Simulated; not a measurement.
# TaPtSe4: what a guessed cell relaxes into, part 2 of 4

Where does this trial cell of TaPtSe4 go when cell and atoms are let free?

DFT PBE, scalar-relativistic, plane waves, PAW. Earlier steps stand in the parts before.

## Step 4: Rough relaxation on the coarse mesh

input.yaml reads:

```yaml
crystal:
  lattice:
    - [0.0, 4.04314869, 4.04314869]
    - [4.04314869, 0.0, 4.04314869]
    - [4.04314869, 4.04314869, 0.0]
  atoms:
    - { symbol: Ta, position: [0.25, 0.25, 0.25] }
    - { symbol: Pt, position: [0.0, 0.0, 0.0] }
    - { symbol: Se, position: [0.12264591, 0.6257847, 0.6257847] }
    - { symbol: Se, position: [0.6257847, 0.12264591, 0.6257847] }
    - { symbol: Se, position: [0.6257847, 0.6257847, 0.12264591] }
    - { symbol: Se, position: [0.6257847, 0.6257847, 0.6257847] }
basis:
  ecutwfc: 420
kpoints:
  mp_grid: { grid: [4, 4, 4] }
hamiltonian:
  xc: pbe
scf:
  occupations: { method: gaussian, width: 0.1 }
  lower_state_search: "off"
output:
  forces: true
  stress: true
  eigenvalues: true
relax:
  adjacent_minimum: "off"
  f_tol: 0.04
  max_steps: 70
  cell: { stress_tol: 0.4 }
```

On the command line:

```bash
dft run input.yaml --threads 1 --pin off --max-ram 2048MiB --backend cpu --events-out ev --progress --plain --runs-dir out
```

Standard output:

```text
Warning: RAYON_NUM_THREADS=1 ignored (pool sized by the plan → 1); use --threads N
Engine: dft, aarch64-unknown-linux-gnu
Pseudopotentials: kind: paw
Pseudopotential: Ta, paw, valence charge 13, recommended cutoff 420 eV (normal), Ta.paw
Pseudopotential: Pt, paw, valence charge 18, recommended cutoff 420 eV (normal), Pt.paw
Pseudopotential: Se, paw, valence charge 16, recommended cutoff 420 eV (normal), Se.paw
Functional definition: PBE
  parameter kappa = 0.804
  parameter beta = 0.06672455060314922
  exchange = pbe_x(kappa = kappa, mu = beta*pi^2/3)
  correlation = pbe_c(beta = beta)
Crystal: 6 atoms, lattice volume = 132.187 Å³
Basis set: ecut = 420 eV, 2637 PW (Γ), exchange–correlation on 80×80×80 points (8 copies of the dense FFT grid, shifted against one another)
Bands: 57, of which v1, the nominal top of the filled ones, is band 48 counted from 1 (47 counted from 0)
Symmetry: 24 space group operations
Space group: F-43m (ITA 216), of the structure as read, at distance tolerance 5.1e-5 Å
k-points: 8 of 64 (time reversal used)
Non-local potential: Ta, projectors of the file, l = 0: 3, l = 1: 2, l = 2: 2, l = 3: 1
Non-local potential: Pt, projectors of the file, l = 0: 3, l = 1: 2, l = 2: 2, l = 3: 1
Non-local potential: Se, projectors of the file, l = 0: 2, l = 1: 2, l = 2: 3, l = 3: 1
PAW form: soft (Blöchl's): semilocal exchange-correlation on the pseudo side does not see the compensation charge
PAW one-centre angular grid: Ta, 590 points (default); XC on 64 Gauss nodes
PAW one-centre angular grid: Pt, 590 points (default); XC on 64 Gauss nodes
PAW one-centre angular grid: Se, 590 points (default); XC on 64 Gauss nodes
Initial density: superposition of atomic densities (neutral atoms: chi_scale 0, normalization atom), corrected by the library's trained network
Initial wavefunctions: pseudopotential atomic-orbital guess
Functional: x = pbe(κ = 0.804, μ = 0.2195149727645171), c = pbe(β = 0.06672455060314922)
SCF iter   1: F=—  HF=-44324.601259 eV  |F-HF|=—  |Δ(HF+E_count)|=         —  Δρ=4.68e-3  dr2=8.07e-2  ethr=1.77e-3  ⟨swp⟩=6.8  Hψ=1503  notcnv=0
preconditioner: auto → Resta (q_TF=auto, 2.582 Å⁻¹)  ε∞=10.6  [insulator: Δε(μ)=0.114 eV  Ē_g=6.513 eV  σ=0.100 eV  W_gap=0.58  n_scr=50 (ndim 8)  ℏωp=20.2 eV  f_vac=0.000  D(μ)=6.47/eV (n_scr^D=58)  ε∞_Penn≈10.6]
SCF iter   2: F=—  HF=-44324.600039 eV  |F-HF|=—  |Δ(HF+E_count)|=   1.22e-3  Δρ=2.41e-3  dr2=1.98e-2  ethr=8.49e-5  ⟨swp⟩=1.0  Hψ=528  notcnv=0
preconditioner: auto → Kerker (q_TF=auto, 2.582 Å⁻¹)  [metal: Δε(μ)=0.094 eV  Ē_g=6.501 eV  σ=0.100 eV  W_gap=0.49  n_scr=50 (ndim 8)  ℏωp=20.2 eV  f_vac=0.000  D(μ)=6.81/eV (n_scr^D=58)]
SCF iter   3: F=—  HF=-44324.599272 eV  |F-HF|=—  |Δ(HF+E_count)|=   7.67e-4  Δρ=4.56e-4  dr2=4.23e-4  ethr=2.09e-5  ⟨swp⟩=1.2  Hψ=446  notcnv=0
SCF iter   4: F=—  HF=-44324.599254 eV  |F-HF|=—  |Δ(HF+E_count)|=   1.89e-5  Δρ=9.84e-5  dr2=1.67e-5  ethr=4.45e-7  ⟨swp⟩=2.0  Hψ=554  notcnv=0
SCF iter   5: F=—  HF=-44324.599241 eV  |F-HF|=—  |Δ(HF+E_count)|=   1.27e-5  Δρ=4.07e-5  dr2=3.72e-6  ethr=1.76e-8  ⟨swp⟩=2.0  Hψ=779  notcnv=0
SCF iter   6: F=—  HF=-44324.599239 eV  |F-HF|=—  |Δ(HF+E_count)|=   1.61e-6  Δρ=1.73e-5  dr2=3.19e-7  ethr=3.91e-9  ⟨swp⟩=2.0  Hψ=767  notcnv=0
SCF iter   7: F=-44324.599239 eV  HF=-44324.599239 eV  |F-HF|=6.72e-9  |Δ(HF+E_count)|=   1.60e-7  Δρ=3.26e-6  dr2=1.74e-8  ethr=1.05e-10  ⟨swp⟩=7.6  Hψ=1689  notcnv=0
SCF 1 converged in 7 iterations: F = -44324.599239 eV  dr2 = 1.74e-8
relax step   1: F+E_penalty+E_count = -44324.59923944 eV  Δ(F+E_penalty+E_count) = +0.000e0 eV  max|allowed force component| = 1.156e-1 eV/Å  Δτ_max = 0.0000 Å  P = -8.742 GPa  Ω = 132.187 Å³  (7 SCF iters, dr2 threshold 1.00e-7 eV, accepted)
Crystal: 6 atoms, lattice volume = 113.782 Å³
Basis set: ecut = 420 eV, 2229 PW (Γ), exchange–correlation on 80×80×80 points (8 copies of the dense FFT grid, shifted against one another)
Initial density: handed on by an earlier stage of this run
Initial wavefunctions: those handed on with the density
SCF iter   1: F=—  HF=-44325.339535 eV  |F-HF|=—  |Δ(HF+E_count)|=         —  Δρ=3.13e-2  dr2=3.70e0  ethr=3.10e-3  ⟨swp⟩=5.2  Hψ=1402  notcnv=0
preconditioner: auto → Kerker (q_TF=auto, 2.647 Å⁻¹)  [metal: Δε(μ)=0.021 eV  Ē_g=7.239 eV  σ=0.100 eV  W_gap=0.12  n_scr=26 (ndim 8)  ℏωp=21.7 eV  f_vac=0.000  D(μ)=9.38/eV (n_scr^D=112)]
SCF iter   2: F=—  HF=-44325.158892 eV  |F-HF|=—  |Δ(HF+E_count)|=   1.81e-1  Δρ=1.68e-2  dr2=1.12e0  ethr=3.10e-3  ⟨swp⟩=1.0  Hψ=528  notcnv=0
SCF iter   3: F=—  HF=-44325.073625 eV  |F-HF|=—  |Δ(HF+E_count)|=   8.53e-2  Δρ=2.76e-3  dr2=2.69e-2  ethr=1.18e-3  ⟨swp⟩=2.0  Hψ=486  notcnv=0  defer=7
SCF iter   4: F=—  HF=-44325.071605 eV  |F-HF|=—  |Δ(HF+E_count)|=   2.02e-3  Δρ=4.99e-4  dr2=2.71e-4  ethr=2.83e-5  ⟨swp⟩=1.2  Hψ=457  notcnv=0  defer=10
SCF iter   5: F=—  HF=-44325.071569 eV  |F-HF|=—  |Δ(HF+E_count)|=   3.61e-5  Δρ=2.04e-4  dr2=6.70e-5  ethr=2.85e-7  ⟨swp⟩=2.0  Hψ=782  notcnv=0  defer=12
SCF iter   6: F=—  HF=-44325.071559 eV  |F-HF|=—  |Δ(HF+E_count)|=   1.04e-5  Δρ=6.58e-5  dr2=7.14e-6  ethr=7.06e-8  ⟨swp⟩=2.0  Hψ=686  notcnv=0  defer=12
SCF iter   7: F=—  HF=-44325.071557 eV  |F-HF|=—  |Δ(HF+E_count)|=   1.78e-6  Δρ=2.07e-5  dr2=7.07e-7  ethr=7.52e-9  ⟨swp⟩=2.0  Hψ=767  notcnv=0  defer=12
SCF iter   8: F=-44325.071557 eV  HF=-44325.071557 eV  |F-HF|=2.15e-8  |Δ(HF+E_count)|=   1.08e-8  Δρ=4.73e-6  dr2=4.06e-8  ethr=6.32e-10  ⟨swp⟩=8.4  Hψ=1567  notcnv=0
SCF 2 converged in 8 iterations: F = -44325.071557 eV  dr2 = 4.06e-8
relax step   2: F+E_penalty+E_count = -44325.07155681 eV  Δ(F+E_penalty+E_count) = -4.723e-1 eV  max|allowed force component| = 1.137e-1 eV/Å  Δτ_max = 0.0241 Å  P = +2.279 GPa  Ω = 113.782 Å³  energy of the carried Pulay correction = +2.481e-3 eV  (8 SCF iters, dr2 threshold 6.00e-7 eV, accepted)
Crystal: 6 atoms, lattice volume = 117.174 Å³
Basis set: ecut = 420 eV, 2277 PW (Γ), exchange–correlation on 80×80×80 points (8 copies of the dense FFT grid, shifted against one another)
iter 1 solved again at ethr=1.55e-4 eV; its pass at ethr=3.10e-3 eV (dr2=1.48e-1 eV) is discarded
SCF iter   1: F=—  HF=-44325.104105 eV  |F-HF|=—  |Δ(HF+E_count)|=         —  Δρ=6.08e-3  dr2=1.47e-1  ethr=1.55e-4  ⟨swp⟩=1.0  Hψ=1949  notcnv=0
preconditioner: auto → Resta (q_TF=auto, 2.635 Å⁻¹)  ε∞=9.8  [insulator: Δε(μ)=0.155 eV  Ē_g=7.210 eV  σ=0.100 eV  W_gap=0.73  n_scr=26 (ndim 8)  ℏωp=21.4 eV  f_vac=0.000  D(μ)=4.93/eV (n_scr^D=50)  ε∞_Penn≈9.8]
SCF iter   2: F=—  HF=-44325.094440 eV  |F-HF|=—  |Δ(HF+E_count)|=   9.67e-3  Δρ=3.02e-3  dr2=3.74e-2  ethr=1.55e-4  ⟨swp⟩=1.0  Hψ=456  notcnv=0
SCF iter   3: F=—  HF=-44325.091253 eV  |F-HF|=—  |Δ(HF+E_count)|=   3.19e-3  Δρ=3.00e-4  dr2=1.38e-4  ethr=3.94e-5  ⟨swp⟩=1.1  Hψ=457  notcnv=0
SCF iter   4: F=—  HF=-44325.091277 eV  |F-HF|=—  |Δ(HF+E_count)|=   2.40e-5  Δρ=8.75e-5  dr2=1.65e-5  ethr=1.46e-7  ⟨swp⟩=2.2  Hψ=769  notcnv=0
SCF iter   5: F=—  HF=-44325.091270 eV  |F-HF|=—  |Δ(HF+E_count)|=   6.64e-6  Δρ=4.19e-5  dr2=4.18e-6  ethr=1.74e-8  ⟨swp⟩=2.0  Hψ=773  notcnv=0
SCF iter   6: F=—  HF=-44325.091270 eV  |F-HF|=—  |Δ(HF+E_count)|=   2.50e-7  Δρ=1.83e-5  dr2=1.28e-6  ethr=4.40e-9  ⟨swp⟩=2.1  Hψ=518  notcnv=0
SCF iter   7: F=-44325.091270 eV  HF=-44325.091270 eV  |F-HF|=4.18e-8  |Δ(HF+E_count)|=   9.54e-8  Δρ=3.70e-6  dr2=4.77e-8  ethr=6.32e-10  ⟨swp⟩=3.0  Hψ=1157  notcnv=0
SCF 3 converged in 7 iterations: F = -44325.091270 eV  dr2 = 4.77e-8
relax step   3: F+E_penalty+E_count = -44325.09126989 eV  Δ(F+E_penalty+E_count) = -1.971e-2 eV  max|allowed force component| = 2.416e-2 eV/Å  Δτ_max = 0.0107 Å  P = -0.569 GPa  Ω = 117.174 Å³  energy of the carried Pulay correction = +1.996e-3 eV  (7 SCF iters, dr2 threshold 6.00e-7 eV, accepted)
Crystal: 6 atoms, lattice volume = 116.481 Å³
iter 1 solved again at ethr=6.56e-6 eV; its pass at ethr=3.10e-3 eV (dr2=6.23e-3 eV) is discarded
SCF iter   1: F=—  HF=-44325.093315 eV  |F-HF|=—  |Δ(HF+E_count)|=         —  Δρ=1.27e-3  dr2=6.39e-3  ethr=6.56e-6  ⟨swp⟩=1.0  Hψ=1394  notcnv=0
preconditioner: auto → Resta (q_TF=auto, 2.637 Å⁻¹)  ε∞=9.9  [insulator: Δε(μ)=0.114 eV  Ē_g=7.205 eV  σ=0.100 eV  W_gap=0.58  n_scr=26 (ndim 8)  ℏωp=21.5 eV  f_vac=0.000  D(μ)=5.66/eV (n_scr^D=58)  ε∞_Penn≈9.9]
SCF iter   2: F=—  HF=-44325.092951 eV  |F-HF|=—  |Δ(HF+E_count)|=   3.64e-4  Δρ=6.45e-4  dr2=1.68e-3  ethr=6.56e-6  ⟨swp⟩=1.0  Hψ=456  notcnv=0
SCF iter   3: F=—  HF=-44325.092814 eV  |F-HF|=—  |Δ(HF+E_count)|=   1.37e-4  Δρ=7.38e-5  dr2=1.41e-5  ethr=1.77e-6  ⟨swp⟩=1.0  Hψ=456  notcnv=0
SCF iter   4: F=—  HF=-44325.092829 eV  |F-HF|=—  |Δ(HF+E_count)|=   1.41e-5  Δρ=1.75e-5  dr2=4.73e-7  ethr=1.49e-8  ⟨swp⟩=2.2  Hψ=546  notcnv=0
iter 5 did not close the SCF: its close was put off for the readings that it lacked (scf_convergence_deferred on its scf_iter line)
SCF iter   5: F=-44325.092829 eV  HF=-44325.092829 eV  |F-HF|=1.01e-8  |Δ(HF+E_count)|=   7.20e-8  Δρ=5.21e-6  dr2=2.73e-8  ethr=4.98e-10  ⟨swp⟩=2.1  Hψ=785  notcnv=0
SCF iter   6: F=-44325.092829 eV  HF=-44325.092829 eV  |F-HF|=7.00e-9  |Δ(HF+E_count)|=  1.89e-10  Δρ=1.85e-6  dr2=5.27e-9  ethr=2.87e-11  ⟨swp⟩=1.1  Hψ=1319  notcnv=0
SCF 4 converged in 6 iterations: F = -44325.092829 eV  dr2 = 5.27e-9
relax step   4: F+E_penalty+E_count = -44325.09282850 eV  Δ(F+E_penalty+E_count) = -1.559e-3 eV  max|allowed force component| = 1.863e-3 eV/Å  Δτ_max = 0.0019 Å  P = -0.027 GPa  Ω = 116.481 Å³  energy of the carried Pulay correction = +2.094e-3 eV  (6 SCF iters, dr2 threshold 6.00e-7 eV, accepted)
Initial wavefunctions: pseudopotential atomic-orbital guess (no wavefunctions were taken with the density)
iter 1 solved again at ethr=6.86e-8 eV; its pass at ethr=3.10e-3 eV (dr2=6.52e-5 eV) is discarded
SCF iter   1: F=—  HF=-44325.090509 eV  |F-HF|=—  |Δ(HF+E_count)|=         —  Δρ=1.59e-4  dr2=4.38e-6  ethr=6.86e-8  ⟨swp⟩=3.1  Hψ=2789  notcnv=0
preconditioner: auto → Resta (q_TF=auto, 2.637 Å⁻¹)  ε∞=9.9  [insulator: Δε(μ)=0.130 eV  Ē_g=7.211 eV  σ=0.100 eV  W_gap=0.64  n_scr=26 (ndim 8)  ℏωp=21.5 eV  f_vac=0.000  D(μ)=5.48/eV (n_scr^D=58)  ε∞_Penn≈9.9]
SCF iter   2: F=—  HF=-44325.090529 eV  |F-HF|=—  |Δ(HF+E_count)|=   2.03e-5  Δρ=8.30e-5  dr2=1.27e-6  ethr=4.61e-9  ⟨swp⟩=2.0  Hψ=814  notcnv=0
SCF iter   3: F=—  HF=-44325.090531 eV  |F-HF|=—  |Δ(HF+E_count)|=   1.19e-6  Δρ=2.22e-5  dr2=1.00e-7  ethr=1.33e-9  ⟨swp⟩=2.0  Hψ=821  notcnv=0
SCF iter   4: F=—  HF=-44325.090531 eV  |F-HF|=—  |Δ(HF+E_count)|=   1.04e-7  Δρ=2.48e-6  dr2=4.65e-9  ethr=1.06e-10  ⟨swp⟩=2.0  Hψ=828  notcnv=0
iter 5 did not close the SCF: its close was put off for the readings that it lacked (scf_convergence_deferred on its scf_iter line)
SCF iter   5: F=-44325.090531 eV  HF=-44325.090531 eV  |F-HF|=2.47e-10  |Δ(HF+E_count)|=  4.37e-11  Δρ=5.20e-7  dr2=3.73e-10  ethr=4.90e-12  ⟨swp⟩=2.2  Hψ=638  notcnv=0
SCF iter   6: F=-44325.090531 eV  HF=-44325.090531 eV  |F-HF|=0.00e0  |Δ(HF+E_count)|=  5.09e-11  Δρ=5.31e-8  dr2=8.46e-12  ethr=1.00e-12  ⟨swp⟩=2.0  Hψ=1313  notcnv=0
SCF 5 converged in 6 iterations: F = -44325.090531 eV  dr2 = 8.46e-12
relax step   5: F+E_penalty+E_count = -44325.09053078 eV  Δ(F+E_penalty+E_count) = +2.298e-3 eV  max|allowed force component| = 1.840e-3 eV/Å  Δτ_max = 0.0000 Å  P = -0.025 GPa  Ω = 116.481 Å³  stress off target by 2.50e-2 GPa  SCF on the basis re-selected at this cell (its energy is not comparable with the rows above)  (6 SCF iters)
basis re-selected at this cell: Δ(F+E_penalty+E_count) = +2.298e-3 eV, ΔP = +0.002 GPa vs the last step (what re-selecting the basis moved, of the pressure what is left beyond the Pulay correction that the steps carried, after the strain that the cell walked since its last selection, with what the two solves' SCF thresholds leave and, on support functions, any second-order correction that the steps lacked; it is no measure of the basis error at this ecutwfc). This SCF's stress stands 2.50e-2 GPa from its target on what of the cell is left free (relax.cell.stress_tol is 4.00e-1 GPa) and its largest allowed force component is 1.84e-3 eV/Å (relax.f_tol is 4.00e-2 eV/Å): within both
SCF converged after 6 iterations
Free energy (F): -44325.090531 eV
Harris-Foulkes:  -44325.090531 eV  (|F-HF|=0.00e0)
Internal energy: -44325.063144 eV  (E = F + TS)
E sigma→0 (E₀):  -44325.076837 eV
Entropy (-TS):   -0.027387 eV (-4.565 meV/atom)
Fermi energy:    14.430315 eV
--- Per-component energies (eV) ---
  E_band       = -1664.539601
  E_kinetic    = 1470.394182
  E_local      = -10852.912968  (includes V_loc(G=0)·N_el)
  E_nonlocal   = -2159.831779
  E_hartree    = 5153.372647
  E_xc         = -893.371435
  E_vxc        = -894.697137  (∫ρ·V_xc dr)
  E_paw        = -25499.515439  (= ΣΔE_a)
  E_vpaw       = 465.764823  (= ΣTr[D̂ρ^β])
  E_aug_tail   = -0.001958  (compensation charges beyond the density's cutoff)
  E_ewald      = -11543.196395
  E_smearing   = -0.027387  (= −TS)
  E_closure    = -0.000000  (closes the sum)
  Σ components = -44325.090531   (vs F -44325.090531, Δ=0.00e0)
--- Forces (eV/Å), atoms counted from 1 ---
  atom   1  Ta    -0.00000000     0.00000000     0.00000000
  atom   2  Pt     0.00000000    -0.00000000    -0.00000000
  atom   3  Se    -0.00183993     0.00183993     0.00183993
  atom   4  Se     0.00183993    -0.00183993     0.00183993
  atom   5  Se     0.00183993     0.00183993    -0.00183993
  atom   6  Se    -0.00183993    -0.00183993    -0.00183993
  max |Σ_I F_I| component: 7.00e-17 eV/Å
--- Stress (GPa, compression-positive) ---
       -0.025010       0.000000       0.000000
        0.000000      -0.025010       0.000000
        0.000000      -0.000000      -0.025010
  P = ⅓ Tr σ = -0.0250 GPa (-0.250 kbar)
--- Band table (eV; the first three rows and the last of 8) ---
  k-point 0: bands = ["-82.8860", "-55.2382", "-37.1334", "-37.1334", "-37.1334", "-34.6802", "-34.6598", "-34.6598", "-34.6598", "-34.6510", "-34.6510", "-34.6362", "-34.6362", "-34.6362", "-34.6168", "-34.6168", "-34.6168", "-34.5775", "-34.5775", "-34.5775", "-34.5733", "-34.5733", "-34.5676", "-34.5676", "-34.5676", "-21.5971", "-21.5971", "-21.5971", "-2.8028", "1.7316", "1.7316", "1.7316", "5.2073", "7.7328", "7.7328", "7.7328", "8.8062", "8.8062", "11.1999", "12.4669", "12.4669", "12.4669", "13.4249", "13.4249", "15.1010", "15.1010", "15.1010", "15.7773", "15.7773", "15.7773", "15.9359", "15.9359", "16.6260", "16.6260", "16.6260", "17.3368", "17.3875"]
  k-point 1: bands = ["-82.8860", "-55.2382", "-37.1335", "-37.1334", "-37.1334", "-34.6771", "-34.6588", "-34.6579", "-34.6579", "-34.6482", "-34.6482", "-34.6403", "-34.6362", "-34.6362", "-34.6208", "-34.6208", "-34.6168", "-34.5775", "-34.5766", "-34.5766", "-34.5734", "-34.5734", "-34.5690", "-34.5690", "-34.5676", "-21.5976", "-21.5971", "-21.5971", "-2.4971", "0.6711", "1.6469", "1.6469", "6.1481", "8.0161", "8.0985", "8.0985", "9.2420", "9.2420", "12.1060", "12.1237", "12.1237", "12.5010", "13.2127", "13.2127", "13.9508", "13.9888", "13.9888", "14.8448", "15.2924", "15.2924", "15.6243", "15.6243", "15.8281", "16.4223", "17.1635", "17.1635", "18.4853"]
  k-point 2: bands = ["-82.8860", "-55.2382", "-37.1335", "-37.1335", "-37.1335", "-34.6736", "-34.6567", "-34.6567", "-34.6563", "-34.6463", "-34.6428", "-34.6428", "-34.6363", "-34.6363", "-34.6268", "-34.6268", "-34.6168", "-34.5776", "-34.5754", "-34.5754", "-34.5734", "-34.5734", "-34.5709", "-34.5709", "-34.5676", "-21.5980", "-21.5972", "-21.5972", "-2.0096", "-0.3166", "1.5676", "1.5676", "6.3477", "8.3995", "8.3995", "10.0166", "10.6321", "10.6321", "10.7988", "10.7988", "11.4113", "11.6338", "12.8281", "12.8281", "13.2869", "13.4526", "13.4526", "14.6418", "14.6418", "15.0851", "15.7170", "15.7170", "15.8805", "16.9388", "17.2866", "17.2866", "19.2573"]
  k-point 7: bands = ["-82.8860", "-55.2382", "-37.1335", "-37.1335", "-37.1334", "-34.6659", "-34.6651", "-34.6524", "-34.6521", "-34.6464", "-34.6459", "-34.6398", "-34.6395", "-34.6312", "-34.6304", "-34.6243", "-34.6243", "-34.5764", "-34.5763", "-34.5741", "-34.5739", "-34.5724", "-34.5722", "-34.5699", "-34.5699", "-21.5978", "-21.5976", "-21.5974", "-1.2675", "-1.1530", "1.3742", "1.3954", "8.2946", "8.3051", "8.3519", "8.3802", "10.5633", "10.6696", "10.9732", "11.0650", "12.0181", "12.3371", "12.6998", "12.8374", "13.1616", "13.5655", "13.8383", "14.2171", "14.2315", "14.6231", "15.3037", "15.6698", "15.8970", "16.4831", "17.0166", "17.1939", "19.2230"]
--- Relaxed structure (4 steps of the walk, 4 accepted, 1 SCFs on fresh bases) ---
  F+E_penalty+E_count = -44325.09053078 eV   max|allowed force component| = 1.840e-3 eV/Å   (the final SCF, on the basis selected at the relaxed cell)
  cell:  # Å, volume = 116.4813 Å³
    - [-3.286514961217655e-33, 3.8762232142090296, 3.8762232142090296]
    - [3.8762232142090296, -3.1209153701485495e-33, 3.8762232142090296]
    - [3.8762232142090296, 3.8762232142090296, -2.5859013066945122e-33]
  atoms:
    - { symbol: Ta, position: [0.24999999999999997, 0.24999999999999997, 0.24999999999999997] }
    - { symbol: Pt, position: [-1.0626271979387355e-18, -1.3129078839189274e-18, -1.0983815816501862e-18] }
    - { symbol: Se, position: [0.12592225915473199, 0.6246925802817561, 0.6246925802817562] }
    - { symbol: Se, position: [0.6246925802817561, 0.12592225915473199, 0.6246925802817562] }
    - { symbol: Se, position: [0.6246925802817561, 0.6246925802817561, 0.12592225915473199] }
    - { symbol: Se, position: [0.6246925802817561, 0.6246925802817561, 0.6246925802817561] }
```

Run time: 24 s. Hardware: 1 thread of Arm Neoverse V2, shared host; peak memory 0.4 GiB.

Step by step:

| step | energy from step 1 (eV/cell) | largest force component (eV/Å) | pressure (GPa) | volume (Å³) |
| --- | --- | --- | --- | --- |
| 1 | 0.0000 | 0.1156 | -8.74 | 132.19 |
| 2 | -0.4723 | 0.1137 | 2.28 | 113.78 |
| 3 | -0.4920 | 0.0242 | -0.57 | 117.17 |
| 4 | -0.4936 | 0.0019 | -0.03 | 116.48 |
| 5 | -0.4913 | 0.0018 | -0.03 | 116.48 |

Step 1 is the start. Step 5 repeats the geometry before it on a plane-wave basis chosen anew for that cell, so its energy need not be comparable with the rows above.

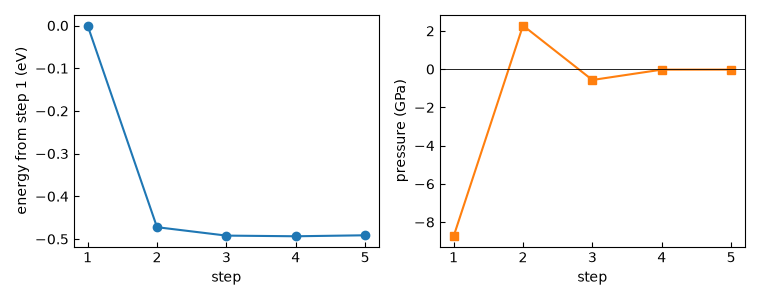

Energy and pressure along the relaxation.

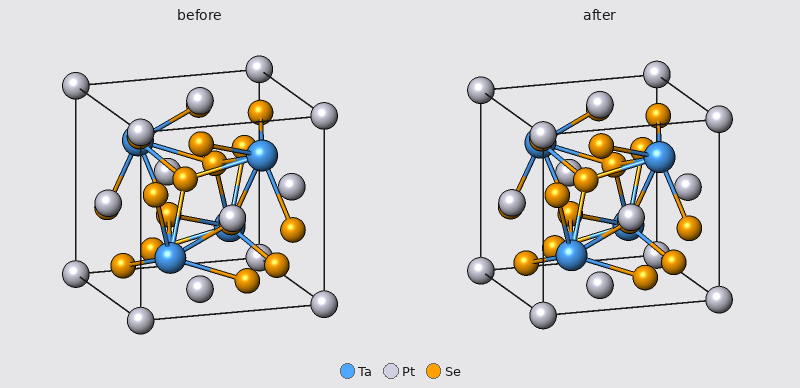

Before and after, at one scale.

Lengths and angles in the start's conventional setting:

|  | before | after | change |
| --- | --- | --- | --- |
| a (Å) | 8.086 | 7.752 | -4.1 % |
| b (Å) | 8.086 | 7.752 | -4.1 % |
| c (Å) | 8.086 | 7.752 | -4.1 % |
| volume (Å³/atom) | 22.03 | 19.41 | -11.9 % |
| shortest distance (Å) | 2.841 | 2.734 | -3.8 % |
| space group (0.01 Å) | F-43m | F-43m | same |

The run keeps the 24 symmetry operations of the start, so it could not have lowered the symmetry.

(Part 2 of 4 ends here.)
